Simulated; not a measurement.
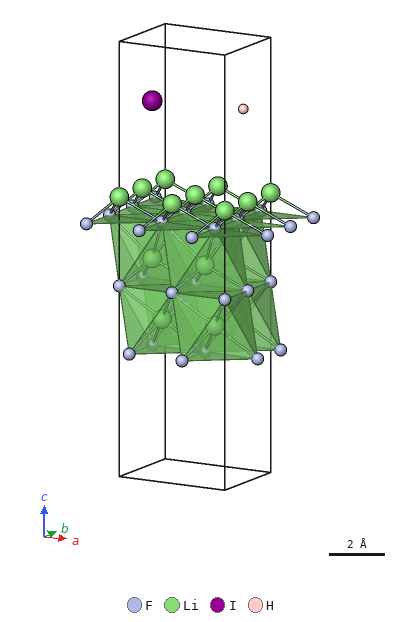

The input geometry (polyhedral view of the cell of the calculation, with the vacuum cut short, seen slightly off an axis; polyhedra are completed across the faces of the cell). An atom can appear more than once, as a periodic image.

## Geometry relaxation of Li$_{12}$HIF$_{12}$ (part 1 of 5)

Li$_{12}$HIF$_{12}$ (slab, 26 atoms in the cell), computed with DFT PBE+D3(BJ), scalar-relativistic, plane waves, PAW, no spin polarisation.

The structure derives from an entry of the Crystallography Open Database. The input holds or restrains some coordinates. Forces given for the steps count only the free coordinates. It belongs to a series of runs on one base structure; here: 1 HI a cell, flat, over a hollow F-Li site.

Input file
```yaml
crystal:
  lattice:
    - [5.6574268527, 0.0, 0.0]
    - [-2.8287134264, 4.8994753745, 0.0]
    - [0.0, 0.0, 23.7740871026]
  atoms:
    - { symbol: F, position: [0.1666666667, 0.3333333333, 0.3365008282] }
    - { symbol: F, position: [0.1666666667, 0.8333333333, 0.3365008282] }
    - { symbol: F, position: [0.6666666667, 0.3333333333, 0.3365008282] }
    - { symbol: F, position: [0.6666666667, 0.8333333333, 0.3365008282] }
    - { symbol: Li, position: [0.3333333333, 0.1666666667, 0.3850754555] }
    - { symbol: Li, position: [0.3333333333, 0.6666666667, 0.3850754555] }
    - { symbol: Li, position: [0.8333333333, 0.1666666667, 0.3850754555] }
    - { symbol: Li, position: [0.8333333333, 0.6666666667, 0.3850754555] }
    - { symbol: F, position: [0.5, 0.5, 0.4336500828] }
    - { symbol: F, position: [0.5, 0.0, 0.4336500828] }
    - { symbol: F, position: [0.0, 0.5, 0.4336500828] }
    - { symbol: F, position: [0.0, 0.0, 0.4336500828] }
    - { symbol: Li, position: [0.6666666667, 0.3333333333, 0.4704920854] }
    - { symbol: Li, position: [0.6666666667, 0.8333333333, 0.4704920854] }
    - { symbol: Li, position: [0.1666666667, 0.3333333333, 0.4704920854] }
    - { symbol: Li, position: [0.1666666667, 0.8333333333, 0.4704920854] }
    - { symbol: F, position: [0.8333333333, 0.6666666667, 0.5351036498] }
    - { symbol: F, position: [0.8333333333, 0.1666666667, 0.5351036498] }
    - { symbol: F, position: [0.3333333333, 0.6666666667, 0.5351036498] }
    - { symbol: F, position: [0.3333333333, 0.1666666667, 0.5351036498] }
    - { symbol: Li, position: [0.0, 0.5, 0.5708868658] }
    - { symbol: Li, position: [0.0, 0.0, 0.5708868658] }
    - { symbol: Li, position: [0.5, 0.5, 0.5708868658] }
    - { symbol: Li, position: [0.5, 0.0, 0.5708868658] }
    - { symbol: I, position: [0.1666666667, 0.3333333333, 0.7138997178] }
    - { symbol: H, position: [-0.0350981845, 0.4824559624, 0.7138997178] }
basis:
  ecutwfc: 420
kpoints:
  mp_grid: { grid: [3, 3, 1] }
hamiltonian:
  xc: pbe
  dispersion: d3bj
scf:
  occupations: { method: gaussian, width: 0.05 }
output:
  forces: true
  eigenvalues: true
  write_density: true
  write_potential: true
  elf: true
  volumetric_format: npy
relax:
  adjacent_minimum: "off"
  f_tol: 0.04
  max_steps: 100
  constraints: [{ sites: [0, 1, 2, 3, 4, 5, 6, 7, 8, 9, 10, 11] }]
efield:
  axis: 3
  dipole_correction: true
  ramp_width: 0.04
```

Hardware: 2 threads of Intel Xeon (Sapphire Rapids), 16 GiB of memory available, shared host.

Command:
```bash
dft run input.yaml --threads 2 --pin off --max-ram 6144MiB --backend cpu --events-out ev --progress --plain --runs-dir out
```

Output
```
Engine: dft, x86_64-unknown-linux-gnu
Pseudopotentials: kind: paw
Pseudopotential: F, paw, valence charge 7, recommended cutoff 420 eV (normal), F.paw
Pseudopotential: Li, paw, valence charge 3, recommended cutoff 420 eV (normal), Li.paw
Pseudopotential: I, paw, valence charge 17, recommended cutoff 420 eV (normal), I.paw
Pseudopotential: H, paw, valence charge 1, recommended cutoff 420 eV (normal), H.paw
Functional definition: PBE
  parameter kappa = 0.804
  parameter beta = 0.06672455060314922
  exchange = pbe_x(kappa = kappa, mu = beta*pi^2/3)
  correlation = pbe_c(beta = beta)
Crystal: 26 atoms, lattice volume = 658.980 Å³
Basis set: ecut = 420 eV, 12847 PW (Γ), exchange–correlation on 80×80×320 points (8 copies of the dense FFT grid, shifted against one another)
Bands: 95, of which v1, the nominal top of the filled ones, is band 69 counted from 1 (68 counted from 0)
Symmetry: 1 space group operations
Space group: P1 (ITA 1), of the structure as read, at distance tolerance 8.7e-5 Å
k-points: 5 of 9 (time reversal used)
Non-local potential: F, projectors of the file, l = 0: 2, l = 1: 2, l = 2: 1
Non-local potential: Li, projectors of the file, l = 0: 3, l = 1: 2, l = 2: 1
Non-local potential: I, projectors of the file, l = 0: 2, l = 1: 2, l = 2: 2, l = 3: 2
Non-local potential: H, projectors of the file, l = 0: 2, l = 1: 1
PAW form: soft (Blöchl's): semilocal exchange-correlation on the pseudo side does not see the compensation charge
PAW one-centre angular grid: F, 110 points (default); XC on 64 Gauss nodes
PAW one-centre angular grid: Li, 110 points (default); XC on 64 Gauss nodes
PAW one-centre angular grid: I, 590 points (default); XC on 64 Gauss nodes
PAW one-centre angular grid: H, 110 points (default); XC on 64 Gauss nodes
Initial density: superposition of atomic densities (neutral atoms: chi_scale 0, normalization atom), corrected by the library's trained network
Initial wavefunctions: pseudopotential atomic-orbital guess
Functional: x = pbe(κ = 0.804, μ = 0.2195149727645171), c = pbe(β = 0.06672455060314922)
SCF iter   1: F=—  HF=-19713.325968 eV  |F-HF|=—  |Δ(HF+E_count)|=         —  Δρ=3.59e-2  dr2=6.66e1  ethr=1.77e-3  p=1.430 e·Å  D=3.93e-1 V/Å  ΔV_dip=-9.34 eV  dr2_dipole=3.59e1  V_vac-E_F(+/−)=2.85/12.19 eV  ⟨swp⟩=10.0  Hψ=2777  notcnv=0  defer=66
efield: sawtooth ramp at fractional position 0.0052 (placed from the atoms, in the widest stretch of the axis that holds none; the zero of the levels goes with the place), width 0.0400; the density the first Hamiltonian is built on has a dipole p = 1.430 e·Å; the dipole correction subtracts the counter field D = 3.93e-1 V/Å, which shifts the + side's vacuum level by -9.34 eV against the − side's; the planar-averaged density in the ramp window peaks in size at 7.0e-6 e/Å³
preconditioner: auto → LDOS  [metal: Δε(μ)=0.036 eV  Ē_g=11.699 eV  σ=0.050 eV  W_gap=0.39  n_scr=92 (ndim 8)  ℏωp=13.6 eV  f_vac=0.547  D(μ)=29.18/eV (n_scr^D=266)  β→1.0]
SCF iter   2: F=—  HF=-19711.956123 eV  |F-HF|=—  |Δ(HF+E_count)|=    1.37e0  Δρ=1.00e-2  dr2=2.38e0  ethr=1.77e-3  p=1.240 e·Å  D=3.40e-1 V/Å  ΔV_dip=-8.09 eV  dr2_dipole=1.36e0  V_vac-E_F(+/−)=2.85/10.96 eV  ⟨swp⟩=2.0  Hψ=601  notcnv=0  defer=96
SCF iter   3: F=—  HF=-19712.464604 eV  |F-HF|=—  |Δ(HF+E_count)|=   5.08e-1  Δρ=6.89e-3  dr2=1.85e0  ethr=1.73e-3  p=1.105 e·Å  D=3.04e-1 V/Å  ΔV_dip=-7.22 eV  dr2_dipole=6.19e-1  V_vac-E_F(+/−)=3.86/11.08 eV  ⟨swp⟩=3.2  Hψ=707  notcnv=0  defer=95
SCF iter   4: F=—  HF=-19712.448797 eV  |F-HF|=—  |Δ(HF+E_count)|=   1.58e-2  Δρ=3.36e-3  dr2=5.06e-1  ethr=1.34e-3  p=1.190 e·Å  D=3.27e-1 V/Å  ΔV_dip=-7.77 eV  dr2_dipole=7.99e-3  V_vac-E_F(+/−)=3.25/11.02 eV  ⟨swp⟩=2.0  Hψ=573  notcnv=0  defer=103
SCF iter   5: F=—  HF=-19712.407008 eV  |F-HF|=—  |Δ(HF+E_count)|=   4.18e-2  Δρ=2.64e-3  dr2=2.60e-1  ethr=3.67e-4  p=1.145 e·Å  D=3.14e-1 V/Å  ΔV_dip=-7.47 eV  dr2_dipole=1.47e-1  V_vac-E_F(+/−)=3.57/11.04 eV  ⟨swp⟩=2.0  Hψ=454  notcnv=0  defer=103
SCF iter   6: F=—  HF=-19712.409385 eV  |F-HF|=—  |Δ(HF+E_count)|=   2.38e-3  Δρ=3.28e-3  dr2=5.40e-1  ethr=1.88e-4  p=1.135 e·Å  D=3.12e-1 V/Å  ΔV_dip=-7.41 eV  dr2_dipole=2.18e-1  V_vac-E_F(+/−)=3.63/11.04 eV  ⟨swp⟩=1.4  Hψ=556  notcnv=0  defer=103
SCF iter   7: F=—  HF=-19712.405834 eV  |F-HF|=—  |Δ(HF+E_count)|=   3.55e-3  Δρ=9.95e-4  dr2=3.36e-2  ethr=1.88e-4  p=1.131 e·Å  D=3.11e-1 V/Å  ΔV_dip=-7.39 eV  dr2_dipole=1.67e-2  V_vac-E_F(+/−)=3.65/11.04 eV  ⟨swp⟩=1.8  Hψ=380  notcnv=0  defer=103
SCF iter   8: F=—  HF=-19712.406526 eV  |F-HF|=—  |Δ(HF+E_count)|=   6.93e-4  Δρ=2.43e-4  dr2=8.08e-4  ethr=2.44e-5  p=1.131 e·Å  D=3.11e-1 V/Å  ΔV_dip=-7.38 eV  dr2_dipole=2.01e-5  V_vac-E_F(+/−)=3.66/11.04 eV  ⟨swp⟩=1.6  Hψ=509  notcnv=0  defer=103
SCF iter   9: F=—  HF=-19712.407338 eV  |F-HF|=—  |Δ(HF+E_count)|=   8.11e-4  Δρ=1.39e-3  dr2=8.51e-2  ethr=5.86e-7  p=1.131 e·Å  D=3.11e-1 V/Å  ΔV_dip=-7.38 eV  dr2_dipole=4.03e-2  V_vac-E_F(+/−)=3.66/11.04 eV  ⟨swp⟩=2.4  Hψ=575  notcnv=0  defer=103
SCF iter  10: F=—  HF=-19712.407273 eV  |F-HF|=—  |Δ(HF+E_count)|=   6.44e-5  Δρ=1.16e-3  dr2=6.03e-2  ethr=5.86e-7  p=1.131 e·Å  D=3.11e-1 V/Å  ΔV_dip=-7.38 eV  dr2_dipole=2.86e-2  V_vac-E_F(+/−)=3.66/11.04 eV  ⟨swp⟩=2.0  Hψ=513  notcnv=0  defer=103
SCF iter  11: F=—  HF=-19712.407020 eV  |F-HF|=—  |Δ(HF+E_count)|=   2.53e-4  Δρ=3.83e-4  dr2=6.79e-3  ethr=5.86e-7  p=1.130 e·Å  D=3.10e-1 V/Å  ΔV_dip=-7.37 eV  dr2_dipole=3.26e-3  V_vac-E_F(+/−)=3.67/11.04 eV  ⟨swp⟩=2.0  Hψ=471  notcnv=0  defer=103
SCF iter  12: F=—  HF=-19712.407000 eV  |F-HF|=—  |Δ(HF+E_count)|=   1.98e-5  Δρ=5.07e-5  dr2=7.60e-5  ethr=5.86e-7  p=1.129 e·Å  D=3.10e-1 V/Å  ΔV_dip=-7.37 eV  dr2_dipole=2.11e-5  V_vac-E_F(+/−)=3.67/11.04 eV  ⟨swp⟩=1.0  Hψ=372  notcnv=0  defer=103
SCF iter  13: F=-19712.407005 eV  HF=-19712.407009 eV  |F-HF|=3.75e-6  |Δ(HF+E_count)|=   9.03e-6  Δρ=3.55e-5  dr2=2.38e-5  ethr=2.90e-8  p=1.129 e·Å  D=3.10e-1 V/Å  ΔV_dip=-7.37 eV  dr2_dipole=1.57e-6  V_vac-E_F(+/−)=3.68/11.04 eV  ⟨swp⟩=29.8  Hψ=5890  notcnv=0
SCF 1 converged in 13 iterations: F = -19712.407005 eV  dr2 = 2.38e-5
  greatest PAW one-centre occupation: 1.000 electrons in one spin orbital (limit 2), on the Li atom at site 21 (counted from 0), in its partial waves of l = 0
relax step   1: F+E_penalty+E_count = -19712.40700545 eV  Δ(F+E_penalty+E_count) = +0.000e0 eV  max|allowed force component| = 5.321e-1 eV/Å  Δτ_max = 0.0000 Å  (13 SCF iters, dr2 threshold 4.00e-5 eV, accepted)
Initial density: handed on by an earlier stage of this run
Initial wavefunctions: those handed on with the density
iter 1 solved again at ethr=1.63e-3 eV; its pass at ethr=3.10e-3 eV (dr2=2.24e0 eV) is discarded
SCF iter   1: F=—  HF=-19712.505286 eV  |F-HF|=—  |Δ(HF+E_count)|=         —  Δρ=7.25e-3  dr2=2.24e0  ethr=1.63e-3  p=1.129 e·Å  D=3.10e-1 V/Å  ΔV_dip=-7.37 eV  dr2_dipole=1.16e0  V_vac-E_F(+/−)=3.65/11.02 eV  ⟨swp⟩=1.0  Hψ=1878  notcnv=0  defer=78
efield: sawtooth ramp at fractional position 0.0052 (handed on by an earlier solve), width 0.0400; the density the first Hamiltonian is built on has a dipole p = 1.129 e·Å; the dipole correction subtracts the counter field D = 3.10e-1 V/Å, which shifts the + side's vacuum level by -7.37 eV against the − side's; the planar-averaged density in the ramp window peaks in size at 2.1e-6 e/Å³
preconditioner: auto → LDOS  [metal: Δε(μ)=0.017 eV  Ē_g=12.249 eV  σ=0.050 eV  W_gap=0.19  n_scr=92 (ndim 8)  ℏωp=13.6 eV  f_vac=0.547  D(μ)=26.34/eV (n_scr^D=230)  β→1.0]
SCF iter   2: F=—  HF=-19712.446776 eV  |F-HF|=—  |Δ(HF+E_count)|=   5.85e-2  Δρ=1.66e-3  dr2=1.67e-2  ethr=1.62e-3  p=1.147 e·Å  D=3.15e-1 V/Å  ΔV_dip=-7.49 eV  dr2_dipole=4.19e-3  V_vac-E_F(+/−)=3.56/11.05 eV  ⟨swp⟩=2.2  Hψ=392  notcnv=0  defer=78
SCF iter   3: F=—  HF=-19712.486650 eV  |F-HF|=—  |Δ(HF+E_count)|=   3.99e-2  Δρ=6.63e-4  dr2=9.34e-3  ethr=1.21e-5  p=1.149 e·Å  D=3.15e-1 V/Å  ΔV_dip=-7.50 eV  dr2_dipole=2.34e-3  V_vac-E_F(+/−)=3.53/11.03 eV  ⟨swp⟩=3.0  Hψ=924  notcnv=0  defer=103
SCF iter   4: F=—  HF=-19712.486197 eV  |F-HF|=—  |Δ(HF+E_count)|=   4.53e-4  Δρ=4.35e-4  dr2=6.23e-3  ethr=6.77e-6  p=1.152 e·Å  D=3.16e-1 V/Å  ΔV_dip=-7.52 eV  dr2_dipole=1.52e-4  V_vac-E_F(+/−)=3.52/11.04 eV  ⟨swp⟩=2.2  Hψ=714  notcnv=0  defer=103
SCF iter   5: F=—  HF=-19712.485909 eV  |F-HF|=—  |Δ(HF+E_count)|=   2.88e-4  Δρ=4.12e-4  dr2=7.33e-3  ethr=4.51e-6  p=1.158 e·Å  D=3.18e-1 V/Å  ΔV_dip=-7.56 eV  dr2_dipole=7.20e-4  V_vac-E_F(+/−)=3.49/11.05 eV  ⟨swp⟩=2.0  Hψ=697  notcnv=0  defer=103
SCF iter   6: F=—  HF=-19712.485697 eV  |F-HF|=—  |Δ(HF+E_count)|=   2.12e-4  Δρ=3.09e-4  dr2=2.38e-3  ethr=4.51e-6  p=1.162 e·Å  D=3.19e-1 V/Å  ΔV_dip=-7.59 eV  dr2_dipole=4.16e-4  V_vac-E_F(+/−)=3.45/11.04 eV  ⟨swp⟩=2.0  Hψ=441  notcnv=0  defer=103
SCF iter   7: F=—  HF=-19712.485600 eV  |F-HF|=—  |Δ(HF+E_count)|=   9.74e-5  Δρ=1.28e-4  dr2=1.47e-4  ethr=1.72e-6  p=1.165 e·Å  D=3.20e-1 V/Å  ΔV_dip=-7.60 eV  dr2_dipole=5.17e-6  V_vac-E_F(+/−)=3.44/11.04 eV  ⟨swp⟩=2.0  Hψ=556  notcnv=0  defer=105
SCF iter   8: F=—  HF=-19712.485596 eV  |F-HF|=—  |Δ(HF+E_count)|=   3.38e-6  Δρ=4.24e-5  dr2=2.41e-5  ethr=1.06e-7  p=1.165 e·Å  D=3.20e-1 V/Å  ΔV_dip=-7.61 eV  dr2_dipole=2.38e-6  V_vac-E_F(+/−)=3.44/11.04 eV  ⟨swp⟩=2.2  Hψ=604  notcnv=0  defer=105
SCF iter   9: F=-19712.485621 eV  HF=-19712.485617 eV  |F-HF|=3.76e-6  |Δ(HF+E_count)|=   2.11e-5  Δρ=3.23e-5  dr2=1.25e-5  ethr=1.28e-8  p=1.165 e·Å  D=3.20e-1 V/Å  ΔV_dip=-7.61 eV  dr2_dipole=8.54e-7  V_vac-E_F(+/−)=3.44/11.04 eV  ⟨swp⟩=25.6  Hψ=5328  notcnv=0
SCF 2 converged in 9 iterations: F = -19712.485621 eV  dr2 = 1.25e-5
[... from here on the iterations of each SCF are left out, up to the last one ...]
relax step   2: F+E_penalty+E_count = -19712.48562121 eV  Δ(F+E_penalty+E_count) = -7.862e-2 eV  max|allowed force component| = 3.651e-1 eV/Å  Δτ_max = 0.1946 Å  (9 SCF iters, dr2 threshold 1.77e-5 eV, accepted)
[... from here on the SCF iterations and repeated set-up lines of each step are left out, up to the last step ...]
SCF 3 converged in 13 iterations: F = -19712.586769 eV  dr2 = 3.14e-7
relax step   3: F+E_penalty+E_count = -19712.58676907 eV  Δ(F+E_penalty+E_count) = -1.011e-1 eV  max|allowed force component| = 5.619e-1 eV/Å  Δτ_max = 0.1952 Å  (13 SCF iters, dr2 threshold 8.33e-6 eV, accepted)
SCF 4 converged in 8 iterations: F = -19712.719027 eV  dr2 = 5.39e-5
relax step   4: F+E_penalty+E_count = -19712.71902709 eV  Δ(F+E_penalty+E_count) = -1.323e-1 eV  max|allowed force component| = 6.807e-1 eV/Å  Δτ_max = 0.1952 Å  (8 SCF iters, dr2 threshold 1.00e-4 eV, accepted)
SCF 5 converged in 9 iterations: F = -19712.856222 eV  dr2 = 4.96e-5
relax step   5: F+E_penalty+E_count = -19712.85622184 eV  Δ(F+E_penalty+E_count) = -1.372e-1 eV  max|allowed force component| = 6.272e-1 eV/Å  Δτ_max = 0.1949 Å  (9 SCF iters, dr2 threshold 1.00e-4 eV, accepted)
SCF 6 converged in 13 iterations: F = -19713.009751 eV  dr2 = 9.83e-5
relax step   6: F+E_penalty+E_count = -19713.00975052 eV  Δ(F+E_penalty+E_count) = -1.535e-1 eV  max|allowed force component| = 5.512e-1 eV/Å  Δτ_max = 0.1949 Å  (13 SCF iters, dr2 threshold 1.00e-4 eV, accepted)
SCF 7 converged in 24 iterations: F = -19713.174280 eV  dr2 = 2.68e-5
relax step   7: F+E_penalty+E_count = -19713.17428045 eV  Δ(F+E_penalty+E_count) = -1.645e-1 eV  max|allowed force component| = 5.299e-1 eV/Å  Δτ_max = 0.1970 Å  (24 SCF iters, dr2 threshold 1.00e-4 eV, accepted)
SCF 8 converged in 9 iterations: F = -19713.357763 eV  dr2 = 4.23e-5
relax step   8: F+E_penalty+E_count = -19713.35776277 eV  Δ(F+E_penalty+E_count) = -1.835e-1 eV  max|allowed force component| = 5.051e-1 eV/Å  Δτ_max = 0.1989 Å  (9 SCF iters, dr2 threshold 1.00e-4 eV, accepted)
SCF 9 converged in 9 iterations: F = -19713.543498 eV  dr2 = 2.18e-5
relax step   9: F+E_penalty+E_count = -19713.54349766 eV  Δ(F+E_penalty+E_count) = -1.857e-1 eV  max|allowed force component| = 5.867e-1 eV/Å  Δτ_max = 0.1974 Å  (9 SCF iters, dr2 threshold 1.00e-4 eV, accepted)
SCF 10 converged in 14 iterations: F = -19713.725028 eV  dr2 = 9.71e-6
relax step  10: F+E_penalty+E_count = -19713.72502813 eV  Δ(F+E_penalty+E_count) = -1.815e-1 eV  max|allowed force component| = 6.836e-1 eV/Å  Δτ_max = 0.1952 Å  (14 SCF iters, dr2 threshold 1.00e-4 eV, accepted)
SCF 11 converged in 13 iterations: F = -19713.915026 eV  dr2 = 1.03e-5
relax step  11: F+E_penalty+E_count = -19713.91502607 eV  Δ(F+E_penalty+E_count) = -1.900e-1 eV  max|allowed force component| = 6.602e-1 eV/Å  Δτ_max = 0.1987 Å  (13 SCF iters, dr2 threshold 1.00e-4 eV, accepted)
SCF 12 converged in 15 iterations: F = -19714.065391 eV  dr2 = 7.66e-5
relax step  12: F+E_penalty+E_count = -19714.06539114 eV  Δ(F+E_penalty+E_count) = -1.504e-1 eV  max|allowed force component| = 4.947e-1 eV/Å  Δτ_max = 0.1961 Å  (15 SCF iters, dr2 threshold 1.00e-4 eV, accepted)
SCF 13 converged in 15 iterations: F = -19714.185123 eV  dr2 = 2.00e-5
relax step  13: F+E_penalty+E_count = -19714.18512301 eV  Δ(F+E_penalty+E_count) = -1.197e-1 eV  max|allowed force component| = 3.316e-1 eV/Å  Δτ_max = 0.1950 Å  (15 SCF iters, dr2 threshold 1.00e-4 eV, accepted)
SCF 14 converged in 14 iterations: F = -19714.280859 eV  dr2 = 5.82e-6
relax step  14: F+E_penalty+E_count = -19714.28085857 eV  Δ(F+E_penalty+E_count) = -9.574e-2 eV  max|allowed force component| = 2.701e-1 eV/Å  Δτ_max = 0.1950 Å  (14 SCF iters, dr2 threshold 4.94e-5 eV, accepted)
SCF 15 converged in 12 iterations: F = -19714.390546 eV  dr2 = 1.76e-5
```

Run time: the PBE+D3(BJ) relaxation behind this (26 atoms in its input) took 6.7 min of wall time on 2 threads of Intel Xeon Platinum 8488C (Sapphire Rapids). The machine was shared, and the program was a development build.
